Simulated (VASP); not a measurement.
# A VASP study of GaS (PBEsol + D3(BJ)): structure first, properties next, part 3 of 7

Aim: relax GaS with PBEsol + D3(BJ), compute its properties on that cell and hold them against experiment. The start is a cell from a database of measured crystal structures.

VASP 6.6.1, plane waves and PAW; the level of theory is named at each step.

So far. Step 3 (Second relaxation): It ends with a largest force of 0.008 eV/Å and a pressure of -0.05 GPa. The volume moved by under 0.01 %: the run met its threshold at the first step. Step 4 (Single point with fields (PBEsol + D3(BJ))): In this run the pressure is -0.03 GPa, small enough to go on. The relaxed cell has a = 3.532, c = 14.994 Å (conventional setting).

## 5. Band structure (PBEsol + D3(BJ))

Level of this step: PBEsol with D3(BJ); plane waves and PAW (Ga_d, S) (VASP).

The mesh alone shows little of the dispersion and can miss band extrema, so KPOINTS_OPT adds a path through the symmetry points after the self-consistent cycle.

INCAR

```
SYSTEM = GaS
PREC = Accurate
ENCUT = 400
EDIFF = 1E-06
NELM = 100
ISMEAR = 0
SIGMA = 0.05
LREAL = .FALSE.
ALGO = Normal
GGA = PS
IVDW = 12
NBANDS = 59
LORBIT = 11
LWAVE = .FALSE.
LCHARG = .FALSE.
KPAR = 4
```

POSCAR

```
GaS
1.0
    3.5318761398      0.0000000000      0.0000000000
   -1.7659380699      3.0586944601      0.0000000000
    0.0000000000      0.0000000000     14.9942721555
Ga S
4 4
Direct
    0.3333333333      0.6666666667      0.1694662633
    0.6666666667      0.3333333333      0.6694662633
    0.3333333333      0.6666666667      0.3305337367
    0.6666666667      0.3333333333      0.8305337367
    0.3333333333      0.6666666667      0.5967427434
    0.6666666667      0.3333333333      0.0967427434
    0.3333333333      0.6666666667      0.9032572566
    0.6666666667      0.3333333333      0.4032572566
```

KPOINTS

```
Automatic mesh
0
Gamma
6 6 2
0 0 0
```

KPOINTS_OPT

```
Line mode
12
Line-mode
Reciprocal
  0.00000000   0.00000000   0.00000000 GAMMA
  0.50000000   0.00000000   0.00000000 M

  0.50000000   0.00000000   0.00000000 M
  0.33333333   0.33333333   0.00000000 K

  0.33333333   0.33333333   0.00000000 K
  0.00000000   0.00000000   0.00000000 GAMMA

  0.00000000   0.00000000   0.00000000 GAMMA
  0.00000000   0.00000000   0.50000000 A

  0.00000000   0.00000000   0.50000000 A
  0.50000000   0.00000000   0.50000000 L

  0.50000000   0.00000000   0.50000000 L
  0.33333333   0.33333333   0.50000000 H

  0.33333333   0.33333333   0.50000000 H
  0.00000000   0.00000000   0.50000000 A

  0.50000000   0.00000000   0.50000000 L
  0.50000000   0.00000000   0.00000000 M

  0.33333333   0.33333333   0.00000000 K
  0.33333333   0.33333333   0.50000000 H
```

PAW data sets: Ga_d and S (PBE family, release 64).

Launch:

```bash
> mpirun -np 4 vasp_std
```

What it wrote:

```text
[... set-up lines as in an earlier step ...]
 entering main loop
       N       E                     dE             d eps       ncg     rms          rms(c)
DAV:   1     0.688739948995E+03    0.68874E+03   -0.27471E+04  1884   0.167E+03
DAV:   2     0.914487595003E+02   -0.59729E+03   -0.54533E+03  1732   0.486E+02
DAV:   3    -0.283852616944E+02   -0.11983E+03   -0.11541E+03  1992   0.152E+02
DAV:   4    -0.366857367393E+02   -0.83005E+01   -0.82038E+01  2037   0.420E+01
DAV:   5    -0.370408684253E+02   -0.35513E+00   -0.35461E+00  2416   0.836E+00    0.135E+01
DAV:   6    -0.362009350455E+02    0.83993E+00   -0.10095E+00  2533   0.152E+01    0.876E+00
DAV:   7    -0.360950894719E+02    0.10585E+00   -0.84314E-01  2120   0.481E+00    0.112E+00
DAV:   8    -0.360848479769E+02    0.10241E-01   -0.18080E-01  2162   0.346E+00    0.132E+00
DAV:   9    -0.360857210015E+02   -0.87302E-03   -0.20482E-02  2120   0.767E-01    0.261E-01
DAV:  10    -0.360850802407E+02    0.64076E-03   -0.20958E-03  2205   0.270E-01    0.229E-01
DAV:  11    -0.360851672496E+02   -0.87009E-04   -0.72585E-04  2000   0.108E-01    0.703E-02
DAV:  12    -0.360851899670E+02   -0.22717E-04   -0.65359E-05  2437   0.391E-02    0.203E-02
DAV:  13    -0.360851981617E+02   -0.81947E-05   -0.12723E-05  1928   0.333E-02    0.632E-03
DAV:  14    -0.360851983520E+02   -0.19021E-06   -0.47998E-06  1933   0.211E-02
   1 F= -.38141317E+02 E0= -.38141317E+02  d E =-.776889E-14
 Start KPOINTS_OPT (optional k-point list driver)
k-point batch [1-14\108]
       N       E                     dE             ncg
DAV:   1     0.386218921758E+04   -0.13008E+05     1907
DAV:   2    -0.457625853333E+04   -0.84384E+04     1700
DAV:   3    -0.626860812513E+04   -0.16923E+04     2032
DAV:   4    -0.638531586420E+04   -0.11671E+03     2024
DAV:   5    -0.638987552032E+04   -0.45597E+01     2344
DAV:   6    -0.639006722484E+04   -0.19170E+00     2223
DAV:   7    -0.639006958525E+04   -0.23604E-02     2384
DAV:   8    -0.639006964082E+04   -0.55565E-04     2208
DAV:   9    -0.639006964141E+04   -0.59883E-06     1544
[...]
k-point batch [99-108\108]
       N       E                     dE             ncg
DAV:   1     0.118719911471E+05   -0.22759E+05     1382
DAV:   2     0.602369019096E+04   -0.58483E+04     1220
DAV:   3     0.489710467931E+04   -0.11266E+04     1384
DAV:   4     0.482531122041E+04   -0.71793E+02     1487
DAV:   5     0.482240833830E+04   -0.29029E+01     1656
DAV:   6     0.482225257191E+04   -0.15577E+00     1696
DAV:   7     0.482225111275E+04   -0.14592E-02     1664
DAV:   8     0.482225107730E+04   -0.35455E-04     1712
DAV:   9     0.482225107703E+04   -0.27018E-06     1088
```

It took 61 s on 4 MPI ranks of Intel Xeon 6975P-C (Granite Rapids), shared host; peak memory 1.2 GiB.

Parts of OUTCAR (step 5):

```text
   k-points           NKPTS =     14   k-points in BZ     NKDIM =     14   number of bands    NBANDS=     59

   NELECT =      76.0000    total number of electrons

 E-fermi :   4.8340

 k-point     1 :       0.0000    0.0000    0.0000
  band No.  band energies     occupation
    ...
     34       3.0156      2.00000
     35       3.0156      2.00000
     36       3.1202      2.00000
     37       3.1202      2.00000
     38       4.5858      2.00000
     39       6.3381      0.00000
     40       7.0872      0.00000
     41       7.3718      0.00000
     42       7.6823      0.00000
     43       9.1074      0.00000
    ...

 Edisp (eV)   -2.05612

  Total      -0.02017    -0.02017     0.02464     0.00000     0.00000     0.00000
  in kB      -0.19955    -0.19955     0.24371     0.00000     0.00000     0.00000
  external pressure =       -0.05 kB  Pullay stress =        0.00 kB

 POSITION                                       TOTAL-FORCE (eV/Angst)
 -----------------------------------------------------------------------------------
     -0.00000      2.03913      2.54102        -0.000000     -0.000000     -0.001039
      1.76594      1.01956     10.03816         0.000000      0.000000     -0.001039
     -0.00000      2.03913      4.95611        -0.000000     -0.000000      0.001039
      1.76594      1.01956     12.45325         0.000000     -0.000000      0.001039
     -0.00000      2.03913      8.94772         0.000000      0.000000     -0.007158
      1.76594      1.01956      1.45059         0.000000     -0.000000     -0.007158
     -0.00000      2.03913     13.54369        -0.000000      0.000000      0.007158
      1.76594      1.01956      6.04655         0.000000      0.000000      0.007158
 -----------------------------------------------------------------------------------
    total drift:                               -0.000000      0.000000      0.000000

  FREE ENERGIE OF THE ION-ELECTRON SYSTEM (eV)
  ---------------------------------------------------
  free  energy   TOTEN  =       -38.1413167354 eV

  energy  without entropy=      -38.1413167354  energy(sigma->0) =      -38.14131674

[... 9 parts as in an earlier step ...]

[... 7 further parts left out ...]
```

Spin-orbit coupling is off here; it would split degenerate levels.

Numbers from this step:

```yaml
scf_cycles: 14
bands: 59
fermi_energy: 4.834 eV
pressure: -0.005180 GPa
least_gap_on_mesh_and_path: 1.284 eV
least_direct_gap_on_mesh_and_path: 1.752 eV
```

The electronic bands at the labelled points (eV, zero at the valence-band top; v1 is the highest filled band, c1 the lowest empty one):

| point | v4 | v3 | v2 | v1 | c1 | c2 | c3 | c4 |
| --- | --- | --- | --- | --- | --- | --- | --- | --- |
| Γ | -1.57 | -1.47 | -1.47 | 0.00 | 1.75 | 2.50 | 2.79 | 3.10 |
| M | -2.69 | -2.59 | -2.54 | -1.82 | 1.28 | 1.52 | 1.91 | 2.40 |
| K | -2.60 | -2.60 | -2.17 | -2.17 | 1.34 | 2.05 | 3.26 | 3.26 |
| Γ | -1.57 | -1.47 | -1.47 | 0.00 | 1.75 | 2.50 | 2.79 | 3.10 |
| A | -1.50 | -1.50 | -0.86 | -0.86 | 2.25 | 2.25 | 2.90 | 2.90 |
| L | -2.77 | -2.77 | -2.18 | -2.18 | 1.55 | 1.55 | 1.97 | 1.97 |
| H | -2.90 | -2.90 | -1.98 | -1.98 | 1.63 | 1.63 | 3.04 | 3.04 |
| A | -1.50 | -1.50 | -0.86 | -0.86 | 2.25 | 2.25 | 2.90 | 2.90 |
| jump to L | -2.77 | -2.77 | -2.18 | -2.18 | 1.55 | 1.55 | 1.97 | 1.97 |
| M | -2.69 | -2.59 | -2.54 | -1.82 | 1.28 | 1.52 | 1.91 | 2.40 |
| jump to K | -2.60 | -2.60 | -2.17 | -2.17 | 1.34 | 2.05 | 3.26 | 3.26 |
| H | -2.90 | -2.90 | -1.98 | -1.98 | 1.63 | 1.63 | 3.04 | 3.04 |

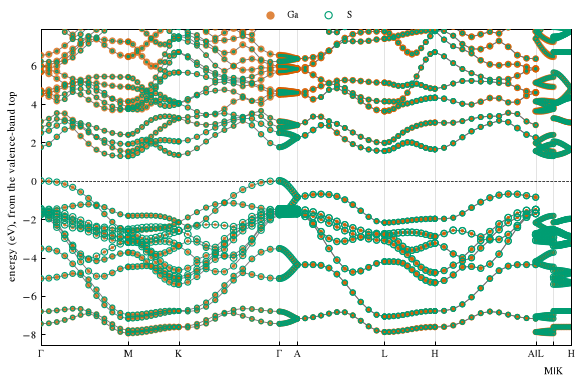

Electronic bands along the path; dots are coloured as in the legend, and their area grows with the weight.

The path finds the gap of the mesh within 0.02 eV, so the mesh comes close to both band edges.

## 6. Total and projected DOS (PBEsol + D3(BJ))

Here the states are counted by energy and projected on the atoms. The mesh is finer than in the run before.

INCAR: that of step 5 with these lines changed.

```diff
@@ -5,3 +5,3 @@
 NELM = 100
-ISMEAR = 0
+ISMEAR = -5
 SIGMA = 0.05
@@ -16 +16,2 @@
 KPAR = 4
+NEDOS = 2001
```

POSCAR is that of step 5.

KPOINTS

```
Automatic mesh
0
Gamma
9 9 2
0 0 0
```

Launch:

```bash
> mpirun -np 4 vasp_std
```

What it wrote:

```text
[... set-up lines as in an earlier step ...]
 entering main loop
       N       E                     dE             d eps       ncg     rms          rms(c)
DAV:   1     0.683100301054E+03    0.68310E+03   -0.27863E+04  3323   0.167E+03
DAV:   2     0.908114922916E+02   -0.59229E+03   -0.54139E+03  2968   0.492E+02
DAV:   3    -0.283699893003E+02   -0.11918E+03   -0.11513E+03  3400   0.152E+02
DAV:   4    -0.367188625029E+02   -0.83489E+01   -0.82582E+01  3512   0.424E+01
DAV:   5    -0.370523877228E+02   -0.33353E+00   -0.33307E+00  4112   0.820E+00    0.136E+01
DAV:   6    -0.362174927866E+02    0.83489E+00   -0.10023E+00  4359   0.152E+01    0.880E+00
DAV:   7    -0.361115858384E+02    0.10591E+00   -0.83633E-01  3548   0.480E+00    0.112E+00
DAV:   8    -0.361018863356E+02    0.96995E-02   -0.18261E-01  3697   0.348E+00    0.130E+00
DAV:   9    -0.361026994724E+02   -0.81314E-03   -0.20140E-02  3551   0.776E-01    0.276E-01
DAV:  10    -0.361021158416E+02    0.58363E-03   -0.22676E-03  3824   0.273E-01    0.210E-01
DAV:  11    -0.361022119126E+02   -0.96071E-04   -0.72140E-04  3381   0.108E-01    0.468E-02
DAV:  12    -0.361022284227E+02   -0.16510E-04   -0.66871E-05  4211   0.376E-02    0.251E-02
DAV:  13    -0.361022362667E+02   -0.78440E-05   -0.15158E-05  3397   0.372E-02    0.604E-03
DAV:  14    -0.361022360296E+02    0.23716E-06   -0.51556E-06  3345   0.233E-02
   1 F= -.38158354E+02 E0= -.38158354E+02  d E =0.000000E+00
```

Elapsed: 29 s, on 4 MPI ranks; peak memory 1.2 GiB; 1.9 min of CPU time.

From OUTCAR (step 6):

```text
   k-points           NKPTS =     24   k-points in BZ     NKDIM =     24   number of bands    NBANDS=     59

   NELECT =      76.0000    total number of electrons

 E-fermi :   4.5904

 k-point     1 :       0.0000    0.0000    0.0000
  band No.  band energies     occupation
    ...
     34       3.0125      2.00000
     35       3.0125      2.00000
     36       3.1169      2.00000
     37       3.1169      2.00000
     38       4.5837      2.00000
     39       6.3368      0.00000
     40       7.0861      0.00000
     41       7.3709      0.00000
     42       7.6815      0.00000
     43       9.1069      0.00000
    ...

 Edisp (eV)   -2.05612

  Total      -0.08609    -0.08609     0.05199     0.00000     0.00000     0.00000
  in kB      -0.85155    -0.85155     0.51426     0.00000     0.00000     0.00000
  external pressure =       -0.40 kB  Pullay stress =        0.00 kB

 POSITION                                       TOTAL-FORCE (eV/Angst)
 -----------------------------------------------------------------------------------
     -0.00000      2.03913      2.54102         0.000000     -0.000000      0.000892
      1.76594      1.01956     10.03816         0.000000      0.000000      0.000892
     -0.00000      2.03913      4.95611        -0.000000     -0.000000     -0.000892
      1.76594      1.01956     12.45325        -0.000000      0.000000     -0.000892
     -0.00000      2.03913      8.94772         0.000000      0.000000     -0.008574
      1.76594      1.01956      1.45059        -0.000000      0.000000     -0.008574
     -0.00000      2.03913     13.54369         0.000000      0.000000      0.008574
      1.76594      1.01956      6.04655        -0.000000     -0.000000      0.008574
 -----------------------------------------------------------------------------------
    total drift:                               -0.000000      0.000000      0.000000

  FREE ENERGIE OF THE ION-ELECTRON SYSTEM (eV)
  ---------------------------------------------------
  free  energy   TOTEN  =       -38.1583544130 eV

  energy  without entropy=      -38.1583544130  energy(sigma->0) =      -38.15835441

[... 7 parts as in an earlier step ...]

[... 9 further parts left out ...]
```

Numbers from this step:

| Quantity | Value |
| --- | --- |
| irreducible k-points | 24 |
| free energy (TOTEN) | -38.16 eV |
| Fermi energy | 4.590 eV |
| pressure | -0.03963 GPa |
| conduction bottom at k | 0.4444, 0, 0 |
| gap on the k-mesh | 1.295 eV |
| least direct gap on the k-mesh | 1.753 eV |

The density of states has structure finer than the step of the table below, so its rows give means over 1 eV, whole bins alone (the curve runs from -12.0 to 4.17 eV). Peaks (eV: height): total -6.9: 8.71, -4.6: 6.28, -2.6: 8.95, 3.0: 6.26; S p -6.8: 1.50, -4.6: 1.91, -2.7: 3.94, 3.0: 1.24; Ga p -4.6: 0.763, -3.2: 0.875, -2.6: 1.03, -2.0: 0.881; Ga s -7.6: 2.64, -6.9: 2.74, 3.0: 1.87; Ga d -6.9: 0.0976, -2.7: 0.238, 2.1: 0.265.

States under -12.0 eV and over 4.2 eV are left out. Density of states against energy, zero at the valence-band top; means over each step; values in states/eV/cell:

| energy (eV) | total | S p | Ga p | Ga s | Ga d | S s |
| --- | --- | --- | --- | --- | --- | --- |
| -9 | 0 | 0 | 0 | 0 | 0 | 0 |
| -8 | 1.34 | 0.227 | 0.0194 | 0.559 | 0.0134 | 0.0339 |
| -7 | 4.28 | 0.740 | 0.187 | 1.38 | 0.0469 | 0.277 |
| -6 | 1.16 | 0.304 | 0.0595 | 0.287 | 0.0202 | 0.0631 |
| -5 | 2.82 | 0.841 | 0.288 | 0.271 | 0.0475 | 0.0948 |
| -4 | 4.57 | 1.58 | 0.564 | 0.179 | 0.0944 | 0.0799 |
| -3 | 7.13 | 3.00 | 0.822 | 0.126 | 0.180 | 0.0731 |
| -2 | 4.78 | 1.94 | 0.711 | 0.164 | 0.137 | 0.0299 |
| -1 | 1.86 | 0.683 | 0.339 | 0.0838 | 0.0461 | 0.0102 |
| 0 | 0.151 | 0.0666 | 0.0214 | 0.00438 | 0.00479 | 0.00118 |
| 1 | 0.0503 | 0.00656 | 0.00563 | 0.00218 | 0.00348 | 0.00196 |
| 2 | 3.34 | 0.524 | 0.327 | 0.392 | 0.186 | 0.0882 |
| 3 | 4.60 | 0.860 | 0.359 | 1.21 | 0.111 | 0.176 |

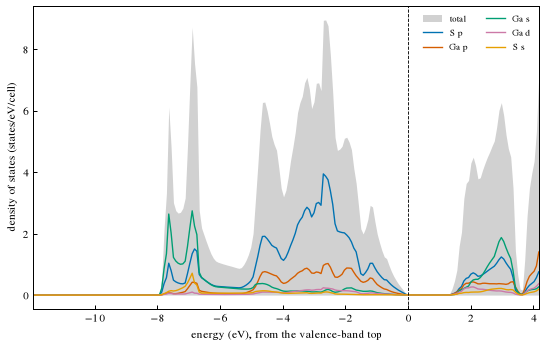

Density of states against energy.

The gap on this mesh is 1.29 eV. In the top eV of the valence band the largest shares in the PAW spheres are S p 41 % and Ga p 16 %; in the lowest eV of the conduction band, S p 15 %, Ga p 10 % and Ga s 10 %. The rest lies in smaller channels or between the spheres.

(Continued in part 4 of 7.)

[Lines on the potential files, build, host, timing and source positions are cut from VASP's logs without a mark.]

[Logs are printed without paths, hosts, clocks, repeated set-up lines and the standing remarks that a program may print on its own settings, such as how far it seeks lower states.]

[Hosts, paths, dates, database ids (printed as entryN), source tags and the programs' standing remarks are cut or masked in the printed files.]

[A measured line is paired with the nearest computed mode of its activity, which favours agreement.]

[In band tables of VASP the shares of atoms and orbitals are scaled to a sum of 1 inside the atoms' spheres.]
